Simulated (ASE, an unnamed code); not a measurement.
## Atom list for Void in SrCl2 (90 atoms)

The starting structure: Fluorite-type SrCl2 (a = 6.977 Å), 2 x 2 x 2 conventional cells, the 2 Sr, 4 Cl nearest the centre removed; not relaxed, displaced by a Gaussian of 0.02 Å.

This is step 2 of a relaxation. Method: Kohn-Sham DFT, PBE, PAW (set soft_2), plane waves (unnamed code); cutoff 420 eV, Γ point, fermi-dirac smearing of 0.025 eV.

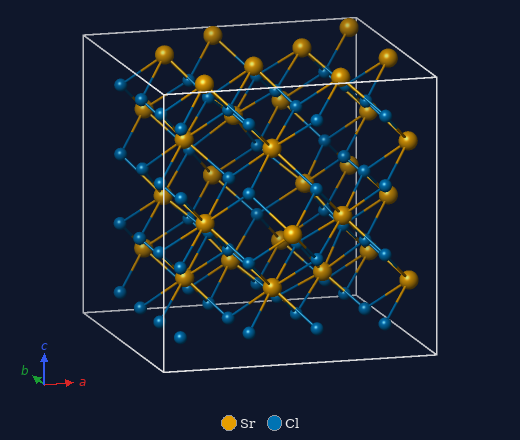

The structure (strontium orange, chlorine blue). Bonds to atoms that aren't drawn are left out. Some periodic images of atoms are drawn too.

Cell vectors (Å):

```
13.953 0.000 0.000
0.000 13.953 0.000
0.000 0.000 13.953
```

Positions (Å):

```
1 Sr 13.951 13.941 13.926
2 Cl 1.746 1.746 1.727
3 Cl 5.202 5.191 5.205
4 Sr 13.941 3.505 3.485
5 Cl 1.707 5.260 5.253
6 Cl 5.253 1.735 1.738
7 Sr 3.465 0.019 3.502
8 Cl 5.232 1.713 5.250
9 Cl 1.718 5.233 1.770
10 Sr 3.488 3.496 0.026
11 Cl 5.220 5.259 1.743
12 Cl 1.736 1.735 5.241
13 Sr 0.016 0.032 6.999
14 Cl 1.774 1.719 8.724
15 Cl 5.228 5.234 12.211
16 Sr 13.910 3.537 10.470
17 Cl 1.774 5.216 12.217
18 Cl 5.248 1.728 8.735
19 Sr 3.488 0.029 10.491
20 Cl 5.242 1.728 12.224
21 Cl 1.741 5.222 8.720
22 Sr 3.532 3.538 6.973
23 Cl 5.260 5.270 8.771
24 Cl 1.779 1.732 12.212
25 Sr 13.901 6.964 13.893
26 Cl 1.744 8.705 1.731
27 Cl 5.250 12.208 5.247
28 Sr 13.952 10.460 3.461
29 Cl 1.735 12.198 5.227
30 Cl 5.245 8.718 1.726
31 Sr 3.488 6.939 3.530
32 Cl 5.273 8.768 5.292
33 Cl 1.742 12.208 1.755
34 Sr 3.494 10.454 0.009
35 Cl 5.237 12.205 1.743
36 Cl 1.716 8.727 5.226
37 Sr 13.902 6.947 7.027
38 Cl 1.856 8.725 8.709
39 Cl 5.247 12.197 12.198
40 Sr 13.911 10.415 10.487
41 Cl 1.763 12.187 12.181
42 Sr 3.432 6.838 10.504
43 Cl 5.227 8.728 12.080
44 Cl 1.762 12.187 8.704
45 Sr 3.432 10.487 6.884
46 Cl 5.248 12.098 8.739
47 Cl 1.790 8.699 12.195
48 Sr 6.998 0.022 0.009
49 Cl 8.717 1.715 1.742
50 Cl 12.212 5.221 5.232
51 Sr 6.967 3.540 3.537
52 Cl 8.748 5.274 5.295
53 Cl 12.201 1.747 1.757
54 Sr 10.464 0.024 3.449
55 Cl 12.205 1.727 5.234
56 Cl 8.691 5.226 1.748
57 Sr 10.471 3.561 13.874
58 Cl 12.202 5.237 1.773
59 Cl 8.729 1.732 5.226
60 Sr 6.977 0.039 6.945
61 Cl 8.713 1.792 8.732
62 Cl 12.241 5.186 12.218
63 Sr 6.946 3.518 10.540
64 Cl 8.685 5.237 12.162
65 Cl 12.204 1.694 8.720
66 Sr 10.482 0.007 10.491
67 Cl 12.219 1.692 12.211
68 Sr 10.553 3.496 6.944
69 Cl 12.143 5.174 8.704
70 Cl 8.722 1.747 12.204
71 Sr 7.010 6.924 13.928
72 Cl 8.728 8.732 1.853
73 Cl 12.185 12.198 5.229
74 Sr 6.879 10.487 3.425
75 Cl 8.718 12.115 5.258
76 Cl 12.170 8.692 1.794
77 Sr 10.510 6.858 3.409
78 Cl 12.100 8.722 5.233
79 Cl 8.719 12.187 1.763
80 Sr 10.501 10.402 13.883
81 Cl 12.208 12.193 1.734
82 Cl 12.197 12.212 12.176
83 Sr 7.046 10.546 10.673
84 Cl 8.717 12.224 12.203
85 Cl 12.166 8.740 8.675
86 Cl 12.256 8.770 12.243
87 Cl 8.717 12.113 8.716
88 Sr 10.684 10.541 7.034
89 Cl 12.197 12.200 8.719
90 Cl 8.683 8.779 12.201
```

Predict the forces.

Columns: atom, fx, fy, fz (forces in eV/Å).

```
1 0.015 0.027 0.054
2 -0.019 -0.031 0.055
3 -0.140 -0.077 -0.091
4 0.100 -0.054 0.007
5 -0.048 -0.062 0.029
6 -0.062 0.020 0.064
7 0.064 0.053 -0.050
8 -0.001 -0.038 -0.026
9 0.023 -0.021 -0.067
10 0.003 -0.001 0.056
11 0.014 -0.046 -0.107
12 0.005 0.050 -0.028
13 0.072 -0.026 0.004
14 -0.057 0.076 0.006
15 -0.083 -0.012 0.161
16 -0.160 0.034 0.006
17 -0.026 -0.056 0.042
18 0.038 -0.077 0.009
19 -0.068 -0.072 -0.125
20 0.021 0.047 -0.014
21 -0.070 0.006 0.010
22 0.129 0.124 -0.047
23 0.145 0.116 0.122
24 -0.075 0.034 0.004
25 -0.111 0.053 -0.106
26 -0.012 0.055 0.010
27 -0.059 0.130 -0.038
28 -0.008 -0.084 -0.080
29 -0.045 0.052 -0.032
30 -0.026 -0.012 -0.122
31 0.193 -0.002 0.140
32 0.124 0.121 0.093
33 0.036 -0.003 -0.044
34 -0.145 -0.066 -0.021
35 -0.075 0.053 -0.039
36 -0.135 -0.006 0.020
37 -0.122 -0.040 0.130
38 0.309 -0.076 0.028
39 -0.015 0.070 0.133
40 -0.017 -0.178 0.029
41 -0.025 0.011 0.076
42 -0.053 -0.094 0.040
43 -0.043 -0.064 -0.313
44 -0.063 0.037 0.005
45 -0.033 0.096 -0.199
46 0.053 -0.370 -0.009
47 0.017 -0.014 -0.006
48 0.021 0.038 0.102
49 0.026 0.110 -0.014
50 0.088 0.054 -0.091
51 -0.046 0.117 0.137
52 0.205 0.120 0.080
53 0.034 0.016 -0.065
54 -0.037 -0.048 -0.035
55 0.024 -0.004 0.004
56 0.073 -0.020 -0.042
57 0.003 0.037 -0.093
58 0.018 -0.100 -0.089
59 0.014 -0.082 0.050
60 -0.053 -0.050 0.044
61 0.037 0.271 -0.036
62 0.131 -0.077 0.167
63 -0.139 -0.025 0.077
64 -0.111 -0.133 -0.120
65 0.001 -0.018 0.011
66 0.013 0.098 0.001
67 -0.018 0.032 -0.018
68 0.001 0.000 -0.136
69 -0.057 -0.056 -0.153
70 0.010 -0.079 -0.024
71 0.124 0.072 -0.141
72 -0.032 -0.071 0.327
73 0.138 0.081 -0.020
74 -0.173 0.084 -0.002
75 0.043 -0.400 0.013
76 0.094 0.034 -0.034
77 -0.053 -0.185 0.101
78 -0.329 -0.056 -0.089
79 -0.013 -0.001 -0.070
80 0.036 -0.105 0.037
81 0.006 0.016 -0.022
82 0.005 0.058 0.021
83 -0.053 0.188 0.142
84 0.121 0.193 0.110
85 -0.002 0.077 -0.027
86 0.106 0.045 0.096
87 0.026 -0.315 0.022
88 0.101 0.186 -0.046
89 0.145 0.200 0.095
90 -0.095 0.016 -0.037
```

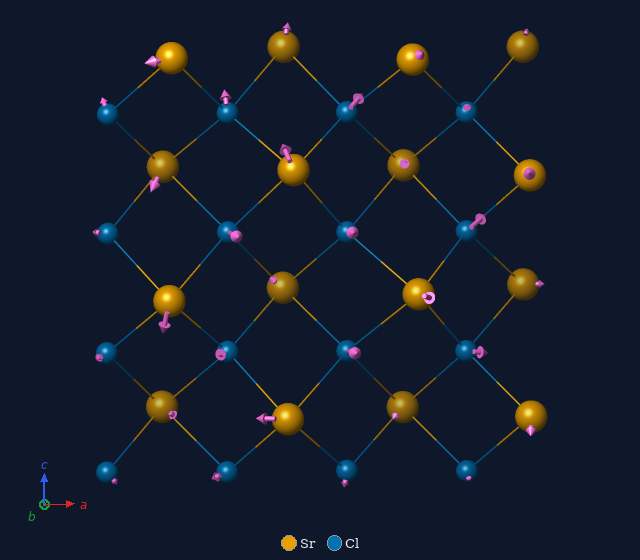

The forces as arrows, the longest 0.403 eV/Å. Drawn is a stretch of 12 Å of the 14 Å that the cell measures along a and a slice 6 Å thick, seen along the normal of the ac plane.

The main run has no spin polarisation, so any moments at edges, vacancies or dangling bonds can't form in it. Only the Γ point is sampled, in a cell whose shortest periodic width is 14 Å.

The r.m.s. force component is 0.0962 eV/Å; the longest force, 0.403 eV/Å, acts on Cl75. The energy lies 21.0 meV/atom below that of the first step of this run.

Run time: 2.2 min on 4 threads of Arm Neoverse V2, shared host (unnamed code, relaxation of atoms, PBE, SrCl2, 90 atoms, k-mesh 1×1×1, cutoff 420 eV).

[Logs are printed without paths, hosts, clocks, repeated set-up lines and the standing remarks that a program may print on its own settings, such as how far it seeks lower states.]

[Hosts, paths, dates, database ids (printed as entryN), source tags and the programs' standing remarks are cut or masked in the printed files.]
